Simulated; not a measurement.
**Single-point calculation of Ge**

Ge (1 atom in the cell), computed with DFT, LDA, plane waves, PAW, no spin polarisation.

The structure derives from a Materials Project entry.

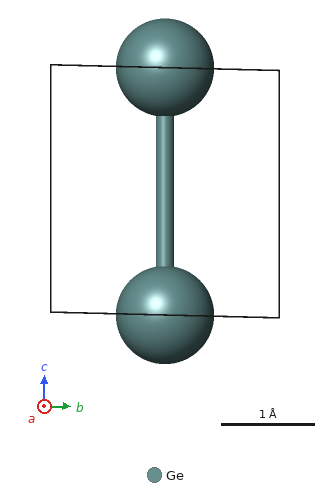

Fig. 1: The input geometry (ball-and-stick view of the cell of the calculation, along the a axis). Near neighbours in the crystal (not all of them lie inside the picture): Ge has 8 Ge at 2.68 to 2.93 Å.

## Input
```yaml
crystal:
  lattice:
    - [1.4047252126, -2.562757086, -0.0119082442]
    - [1.4160376862, 2.5689832554, -0.0245228418]
    - [-0.0347576009, -0.0066239101, 2.6772794917]
  atoms:
    - { symbol: Ge, position: [0.5, 0.5, 0.0] }
kpoints:
  mp_grid: { grid: [7, 7, 6] }
hamiltonian:
  xc: lda
scf:
  occupations: { method: gaussian, width: 0.15 }
output:
  forces: true
  eigenvalues: true
  stress: true
```

Run as:
```bash
dft run input.yaml --threads 1 --pin off --max-ram 2560MiB --backend cpu --events-out ev --progress --plain --runs-dir out
```

## The program's output
```
Engine: dft, aarch64-unknown-linux-gnu
Pseudopotentials: kind: paw
Pseudopotential: Ge, paw, valence charge 14, recommended cutoff 420 eV (normal), Ge.paw
Functional definition: SPW92
  exchange = slater_x
  correlation = pw_c
Crystal: 1 atoms, lattice volume = 19.374 Å³
Basis set: ecut = 420 eV, 389 PW (Γ)
Bands: 11, of which v1, the nominal top of the filled ones, is band 7 counted from 1 (6 counted from 0)
Symmetry: 2 space group operations
Space group: P-1 (ITA 2), of the structure as read, at distance tolerance 2.7e-5 Å
k-points: 148 of 294
Non-local potential: Ge, projectors of the file, l = 0: 2, l = 1: 2, l = 2: 3, l = 3: 1
PAW form: soft (Blöchl's): semilocal exchange-correlation on the pseudo side does not see the compensation charge
PAW frozen core: Ge, regenerated for the run's functional, and the local potential with it (the file was generated under x = pbe(κ = 0.804, μ = 0.2195149727645171), c = pbe(β = 0.06672455060314922))
PAW one-centre angular grid: Ge, 590 points (default); XC on 64 Gauss nodes
Initial density: superposition of atomic densities (neutral atoms: chi_scale 0, normalization atom), corrected by the library's trained network
Initial wavefunctions: pseudopotential atomic-orbital guess
Functional: x = slater, c = lda
SCF iter   1: F=—  HF=-4215.542630 eV  |F-HF|=—  |Δ(HF+E_count)|=         —  Δρ=4.92e-3  dr2=2.71e-3  ethr=1.77e-3  ⟨swp⟩=5.0  Hψ=9139  notcnv=0
preconditioner: auto → none  [metal: Δε(μ)=0.042 eV  Ē_g=27.080 eV  σ=0.150 eV  W_gap=0.16  n_scr=8 (ndim 8)  ℏωp=31.6 eV  f_vac=0.000  D(μ)=0.34/eV (n_scr^D=0)  sad-step TF]
SCF iter   2: F=—  HF=-4215.541394 eV  |F-HF|=—  |Δ(HF+E_count)|=   1.24e-3  Δρ=2.71e-3  dr2=1.14e-3  ethr=1.93e-5  ⟨swp⟩=2.0  Hψ=3628  notcnv=0
SCF iter   3: F=—  HF=-4215.540946 eV  |F-HF|=—  |Δ(HF+E_count)|=   4.48e-4  Δρ=5.43e-4  dr2=1.94e-5  ethr=8.16e-6  ⟨swp⟩=2.0  Hψ=1887  notcnv=0
SCF iter   4: F=—  HF=-4215.540921 eV  |F-HF|=—  |Δ(HF+E_count)|=   2.50e-5  Δρ=7.91e-5  dr2=7.57e-7  ethr=1.39e-7  ⟨swp⟩=2.0  Hψ=2593  notcnv=0
iter 5 did not close the SCF: its close was put off for the readings that it lacked (scf_convergence_deferred on its scf_iter line)
SCF iter   5: F=-4215.540921 eV  HF=-4215.540921 eV  |F-HF|=1.51e-7  |Δ(HF+E_count)|=   6.73e-7  Δρ=2.63e-5  dr2=7.44e-8  ethr=5.41e-9  ⟨swp⟩=2.0  Hψ=2646  notcnv=0
SCF iter   6: F=-4215.540921 eV  HF=-4215.540921 eV  |F-HF|=2.95e-8  |Δ(HF+E_count)|=   5.36e-8  Δρ=1.16e-5  dr2=1.46e-8  ethr=5.31e-10  ⟨swp⟩=3.3  Hψ=6036  notcnv=0
SCF 1 converged in 6 iterations: F = -4215.540921 eV  dr2 = 1.46e-8
  greatest PAW one-centre occupation: 0.998 electrons in one spin orbital (limit 2), on the Ge atom at site 0 (counted from 0), in its partial waves of l = 2
SCF converged after 6 iterations
Free energy (F): -4215.540921 eV
Harris-Foulkes:  -4215.540921 eV  (|F-HF|=2.95e-8)
Internal energy: -4215.537012 eV  (E = F + TS)
E sigma→0 (E₀):  -4215.538966 eV
Entropy (-TS):   -0.003909 eV (-3.909 meV/atom)
Fermi energy:    10.335424 eV
--- Per-component energies (eV) ---
  E_band       = -125.206033
  E_kinetic    = 110.790522
  E_local      = -2183.424532  (includes V_loc(G=0)·N_el)
  E_nonlocal   = 418.993937
  E_hartree    = 952.866328
  E_xc         = -75.168922
  E_vxc        = -65.013909  (∫ρ·V_xc dr)
  E_paw        = -1938.759625  (= ΣΔE_a)
  E_vpaw       = -312.292428  (= ΣTr[D̂ρ^β])
  E_aug_tail   = 0.000277  (compensation charges beyond the density's cutoff)
  E_ewald      = -1502.743323
  E_core_change = 1.908326  (= ΣΔE_core)
  E_smearing   = -0.003909  (= −TS)
  E_closure    = 0.000000  (closes the sum)
  Σ components = -4215.540921   (vs F -4215.540921, Δ=0.00e0)
--- Forces (eV/Å), atoms counted from 1 ---
  atom   1  Ge     0.00000000     0.00000000     0.00000000
  max |Σ_I F_I| component: 0.00e0 eV/Å
--- Stress (GPa, compression-positive) ---
       -5.028313       0.003894       1.334680
        0.003894      -9.256436       0.271140
        1.334680       0.271140      -5.118450
  P = ⅓ Tr σ = -6.4677 GPa (-64.677 kbar)
--- Band table (eV; the first three rows and the last of 148) ---
  k-point 0: bands = ["-14.6322", "-14.5417", "-14.5066", "-14.4025", "-14.3908", "-2.7557", "17.0196", "17.5308", "18.5120", "20.5797", "23.1770"]
  k-point 1: bands = ["-14.5793", "-14.5387", "-14.5041", "-14.4207", "-14.4085", "-2.1989", "12.3780", "18.0528", "19.0267", "23.3192", "24.5178"]
  k-point 2: bands = ["-14.5341", "-14.4993", "-14.4732", "-14.4568", "-14.4431", "-0.5799", "7.3447", "19.4015", "20.3617", "24.8113", "26.0035"]
  k-point 147: bands = ["-14.5470", "-14.5001", "-14.4566", "-14.4361", "-14.4316", "1.0091", "8.7434", "11.7371", "15.6351", "22.6419", "23.2041"]
```

## Results in brief

| quantity | value |
| --- | --- |
| outcome | converged |
| space group (tolerance 0.01 Å) | P-1 (2) |
| electrons treated | 14 |
| free energy | −4215.5409 eV |
| Fermi energy | 10.335 eV |
| gap on the k-point mesh | none (metallic) |
| pressure | −6.47 GPa |
| largest force (length of the vector) | under 0.001 eV/Å |
| hardware | 1 thread of Arm Neoverse V2, 24 GiB of memory available, shared host |
| wall time | 1.5 s |
| peak memory | 0.28 GiB |

Settings chosen away from the usual ones: hamiltonian.xc set to lda (from pbe); kpoints.mp_grid.grid set to [7, 7, 6] (from [14, 14, 12]); basis.ecutwfc removed. These settings are looser than, or depart from, a standard set-up, so the numbers are not reference values for this system.
